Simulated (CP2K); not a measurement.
# C3H6 (propene) at PBE/DZVP-MOLOPT-SR-GTH (core potential)

What is the vertical ionisation energy of C3H6 (propene) at PBE/DZVP-MOLOPT-SR-GTH (core potential)? 

Program for the calculation: CP2K 2026.2.

**Experimental background.**

From NIST CCCBDB, for the gas: dipole moment 0.36 D.

The runs below are set against these values where they give the same quantity.

**1. The system as given**

C3H6 has 9 atoms, charge 0, and is taken as a singlet. SMILES: `C=CC`. The coordinates come from a PBE0-D4/def2-TZVP relaxation.

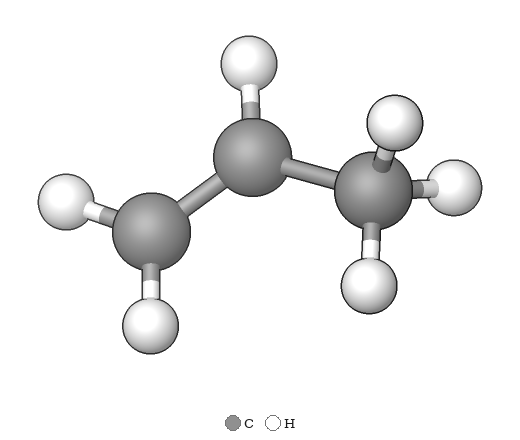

The structure, seen from a chosen angle (carbon grey, hydrogen white).

**2. The energy at PBE/DZVP-MOLOPT-SR-GTH (core potential)**

The input, calc.inp:

```
&GLOBAL
  PROJECT_NAME calc
  RUN_TYPE ENERGY
  PRINT_LEVEL MEDIUM
&END GLOBAL

&FORCE_EVAL
  METHOD QS
  &DFT
    BASIS_SET_FILE_NAME BASIS_MOLOPT
    POTENTIAL_FILE_NAME GTH_POTENTIALS
    CHARGE 0
    MULTIPLICITY 1
    &QS
      METHOD GPW
      EPS_DEFAULT 1.0E-10
    &END QS
    &MGRID
      CUTOFF 400
      REL_CUTOFF 50
      NGRIDS 4
    &END MGRID
    &POISSON
      PERIODIC NONE
      POISSON_SOLVER MULTIPOLE
    &END POISSON
    &SCF
      SCF_GUESS ATOMIC
      EPS_SCF 1.0E-06
      MAX_SCF 100
      ADDED_MOS 5
      &DIAGONALIZATION
        ALGORITHM STANDARD
      &END DIAGONALIZATION
      &MIXING
        METHOD BROYDEN_MIXING
        ALPHA 0.2
        NBUFFER 4
      &END MIXING
    &END SCF
    &XC
      &XC_FUNCTIONAL PBE
      &END XC_FUNCTIONAL
    &END XC
    &PRINT
      &MOMENTS
        PERIODIC F
        REFERENCE COM
        MAX_MOMENT 1
      &END MOMENTS
      &MO ON
        ENERGIES T
        OCCUPATION_NUMBERS T
        NDIGITS 6
        &EACH
          QS_SCF 0
        &END EACH
        ADD_LAST NUMERIC
      &END MO
      &HIRSHFELD OFF
      &END HIRSHFELD
    &END PRINT
  &END DFT
  &SUBSYS
    &CELL
      ABC [angstrom] 10.4 9.6 9.8
      PERIODIC NONE
    &END CELL
    &COORD
      C      4.257800     5.491850     4.345250
      C      5.544800     5.204050     4.478050
      C      6.132100     4.394150     5.581850
      H      3.522400     5.140450     5.062850
      H      3.891700     6.087550     3.517250
      H      6.244200     5.579250     3.733150
      H      6.648800     3.512450     5.189750
      H      6.877600     4.971150     6.138250
      H      5.365300     4.058650     6.282750
    &END COORD
    &KIND C
      BASIS_SET DZVP-MOLOPT-SR-GTH-q4
      POTENTIAL GTH-PBE-q4
    &END KIND
    &KIND H
      BASIS_SET DZVP-MOLOPT-SR-GTH-q1
      POTENTIAL GTH-PBE-q1
    &END KIND
  &END SUBSYS
&END FORCE_EVAL
```

Launch:

```console
$ OMP_NUM_THREADS=1 cp2k.psmp -i calc.inp -o calc.out
```

The log of the run:

```text
CP2K| version string:                                       CP2K version 2026.2
 CP2K| Input file name                                                  calc.inp

 GLOBAL| Basis set file name                                        BASIS_MOLOPT
 GLOBAL| Potential file name                                      GTH_POTENTIALS
 GLOBAL| Coordinate file name                                      __STD_INPUT__
 GLOBAL| Method name                                                        CP2K
 GLOBAL| Project name                                                       calc
 GLOBAL| Run type                                                         ENERGY
 GLOBAL| FFT library                                                       FFTW3
 GLOBAL| Diagonalization library                                       ScaLAPACK
 GLOBAL| Global print level                                               MEDIUM
 GLOBAL| Total number of message passing processes                             1
 GLOBAL| Number of threads for this process                                    1
 GLOBAL| CPU model name                                                  UNKNOWN

 CELL| Volume [angstrom^3]:                                           978.432000
 CELL| Vector a [angstrom]:      10.400     0.000     0.000   |a| =    10.400000
 CELL| Vector b [angstrom]:       0.000     9.600     0.000   |b| =     9.600000
 CELL| Vector c [angstrom]:       0.000     0.000     9.800   |c| =     9.800000
 CELL| Angle (b,c), alpha [degree]:                                    90.000000
 CELL| Angle (a,c), beta  [degree]:                                    90.000000
 CELL| Angle (a,b), gamma [degree]:                                    90.000000
 CELL| Numerically orthorhombic:                                             YES
 CELL| Periodicity                                                          NONE

 GENERATE|  Preliminary Number of Bonds generated:                             0
 GENERATE|  Achieved consistency in connectivity generation.

 PW_GRID| Information for grid number                                          1
 PW_GRID| Cutoff [a.u.]                                                     29.4
 PW_GRID| spherical cutoff:                                                   NO
 PW_GRID|   Bounds   1              0      49                Points:          50
 PW_GRID|   Bounds   2              0      49                Points:          50
 PW_GRID|   Bounds   3              0      49                Points:          50
 PW_GRID| Volume element (a.u.^3)  0.5282E-01     Volume (a.u.^3)      6602.7865
 PW_GRID| Grid span                                                    HALFSPACE

 DFT| Spin restricted Kohn-Sham (RKS) calculation                            RKS
 DFT| Multiplicity                                                             1
 DFT| Number of spin states                                                    1
 DFT| Charge                                                                   0
 DFT| Self-interaction correction (SIC)                                       NO
 DFT| Cutoffs: density                                              1.000000E-10
 DFT|          gradient                                             1.000000E-10
 DFT|          tau                                                  1.000000E-10
 DFT|          cutoff_smoothing_range                               0.000000E+00
 DFT| XC density smoothing                                                  NONE
 DFT| XC derivatives                                                          PW

 FUNCTIONAL| PBE:

 QS| Method:                                                                 GPW
 QS| Density plane wave grid type                        NON-SPHERICAL FULLSPACE
 QS| Number of grid levels:                                                    4
 QS| Density cutoff [a.u.]:                                                200.0
 QS| Multi grid cutoff [a.u.]: 1) grid level                               200.0
 QS|                           2) grid level                                66.7
 QS|                           3) grid level                                22.2
 QS|                           4) grid level                                 7.4
 QS| Grid level progression factor:                                          3.0
 QS| Relative density cutoff [a.u.]:                                        25.0
 QS| Interaction thresholds: eps_pgf_orb:                                1.0E-05
 QS|                         eps_filter_matrix:                          0.0E+00
 QS|                         eps_core_charge:                            1.0E-12
 QS|                         eps_rho_gspace:                             1.0E-10
 QS|                         eps_rho_rspace:                             1.0E-10
 QS|                         eps_gvg_rspace:                             1.0E-05
 QS|                         eps_ppl:                                    1.0E-02
 QS|                         eps_ppnl:                                   1.0E-07

 ATOMIC KIND INFORMATION

  1. Atomic kind: C                                     Number of atoms:       3

     Orbital Basis Set                                     DZVP-MOLOPT-SR-GTH-q4

       Number of orbital shell sets:                                           1
       Number of orbital shells:                                               5
       Number of primitive Cartesian functions:                                5
[... 110 lines left out ...]
  Step     Update method      Time    Convergence         Total energy    Change
[... 1 line left out ...]
  Decoupling Energy:                                               0.0000014373
[... 1 line left out ...]
  Decoupling Energy:                                               0.0000007897
[... 1 line left out ...]
  Decoupling Energy:                                               0.0000000556
[... 1 line left out ...]
  Decoupling Energy:                                               0.0000003566
[... 1 line left out ...]
  Decoupling Energy:                                               0.0000010729
[... 1 line left out ...]
  Decoupling Energy:                                               0.0000013627
[... 1 line left out ...]
  Decoupling Energy:                                               0.0000016984
[... 1 line left out ...]
  Decoupling Energy:                                               0.0000022390
[... 1 line left out ...]
  Decoupling Energy:                                               0.0000025364
[... 1 line left out ...]
  Decoupling Energy:                                               0.0000027163
[... 1 line left out ...]
  Decoupling Energy:                                               0.0000027687
[... 1 line left out ...]
  Decoupling Energy:                                               0.0000027515
[... 1 line left out ...]
  Decoupling Energy:                                               0.0000026973
[... 1 line left out ...]
  Decoupling Energy:                                               0.0000026741
[... 1 line left out ...]
  Decoupling Energy:                                               0.0000026643
[... 1 line left out ...]
  Decoupling Energy:                                               0.0000026496
[... 1 line left out ...]
  Decoupling Energy:                                               0.0000026418
[... 1 line left out ...]
  Decoupling Energy:                                               0.0000026416
[... 1 line left out ...]
  Decoupling Energy:                                               0.0000026437
[... 1 line left out ...]
  Decoupling Energy:                                               0.0000026441
[... 1 line left out ...]
  Decoupling Energy:                                               0.0000026443
[... 1 line left out ...]
  Decoupling Energy:                                               0.0000026442
[... 1 line left out ...]
  Decoupling Energy:                                               0.0000026438
[... 1 line left out ...]
  Decoupling Energy:                                               0.0000026434
[... 2 lines left out ...]
  *** SCF run converged in    24 steps ***

  Electronic density on regular grids:        -18.0000000000        0.0000000000
  Core density on regular grids:               17.9999999986       -0.0000000014
  Total charge density on r-space grids:       -0.0000000014
  Total charge density g-space grids:          -0.0000000014

  Overlap energy of the core charge distribution:               0.00000298750540
  Self energy of the core charge distribution:                -48.46786753351198
  Core Hamiltonian energy:                                     15.57513683455813
  Hartree energy:                                              19.66126956769266
  Exchange-correlation energy:                                 -7.37788045892735

  Total energy:                                               -20.60933860268314

 MO| EIGENVALUES AND OCCUPATION NUMBERS
 MO|
 MO|  Index      Eigenvalue [a.u.]        Eigenvalue [eV]             Occupation
 MO|      1              -0.711991             -19.374260               2.000000
 MO|      2              -0.616327             -16.771110               2.000000
 MO|      3              -0.492381             -13.398365               2.000000
[... 10 lines of this table left out ...]
 MO|     14               0.170086               4.628288               0.000000
 MO| Sum:                                                              18.000000
 MO| E(Fermi):           -0.224230 a.u.         -6.101596 eV
 MO| Band gap:            0.211402 a.u.          5.752553 eV

 !-----------------------------------------------------------------------------!
                     Mulliken Population Analysis

 #  Atom  Element  Kind  Atomic population                           Net charge
       1     C        1          4.134982                             -0.134982
       2     C        1          3.993813                              0.006187
       3     C        1          4.295299                             -0.295299
[... 5 lines of this table left out ...]
       9     H        2          0.916154                              0.083846
 # Total charge                             18.000000                 -0.000000

 !-----------------------------------------------------------------------------!

 ELECTRIC/MAGNETIC MOMENTS
  Reference Point [Bohr]             10.06821355      9.46775701      9.12434086
  Charges
    Electronic=    -18.00000000    Core=    18.00000000    Total=    -0.00000000
  Dipoles are based on the traditional operator.
  Dipole moment [Debye]
    X=  0.3329725E+00 Y= -0.1642245E+00 Z=  0.1699700E+00  Total=      0.4083260

 ENERGY| Total FORCE_EVAL ( QS ) energy [hartree]            -20.609338602683142

 MEMORY| Estimated peak process memory [MiB]                                1132

 -------------------------------------------------------------------------------
 ----                             MULTIGRID INFO                            ----
 -------------------------------------------------------------------------------
 count for grid        1:           4028          cutoff [a.u.]          200.00
 count for grid        2:           1973          cutoff [a.u.]           66.67
 count for grid        3:           1207          cutoff [a.u.]           22.22
 count for grid        4:            345          cutoff [a.u.]            7.41
 total gridlevel count  :           7553

 -------------------------------------------------------------------------------
 -                                                                             -
 -                                T I M I N G                                  -
 -                                                                             -
 -------------------------------------------------------------------------------
 SUBROUTINE                       CALLS  ASD         SELF TIME        TOTAL TIME
                                MAXIMUM       AVERAGE  MAXIMUM  AVERAGE  MAXIMUM
 CP2K                                 1  1.0    0.016    0.016   30.212   30.212
 qs_energies                          1  2.0    0.000    0.000   29.884   29.884
 scf_env_do_scf                       1  3.0    0.000    0.000   29.538   29.538
 scf_env_do_scf_inner_loop           24  4.0    0.002    0.002   29.538   29.538
 qs_ks_update_qs_env                 24  5.0    0.000    0.000   23.447   23.447
 rebuild_ks_matrix                   24  6.0    0.000    0.000   23.446   23.446
 qs_ks_build_kohn_sham_matrix        24  7.0    0.003    0.003   23.446   23.446
 qs_vxc_create                       24  8.0    0.000    0.000   18.454   18.454
 xc_vxc_pw_create                    24  9.0    0.201    0.201   18.454   18.454
 fft_wrap_pw1pw2                    437 10.1    0.006    0.006   13.938   13.938
 fft_wrap_pw1pw2_200                290 11.4    0.061    0.061   13.395   13.395
 xc_rho_set_and_dset_create          24 10.0    0.134    0.134   12.655   12.655
 xc_functional_eval                  24 11.0    0.000    0.000    9.412    9.412
 pbe_lda_eval                        24 12.0    9.412    9.412    9.412    9.412
 fft3d_s                            438 12.1    8.995    8.995    9.004    9.004
 -------------------------------------------------------------------------------

 -------------------------------------------------------------------------------
```

Wall time 31 s (1 thread of Arm Neoverse V1, shared host); peak memory 1.1 GiB.

(Part 1 of 2 ends here.)
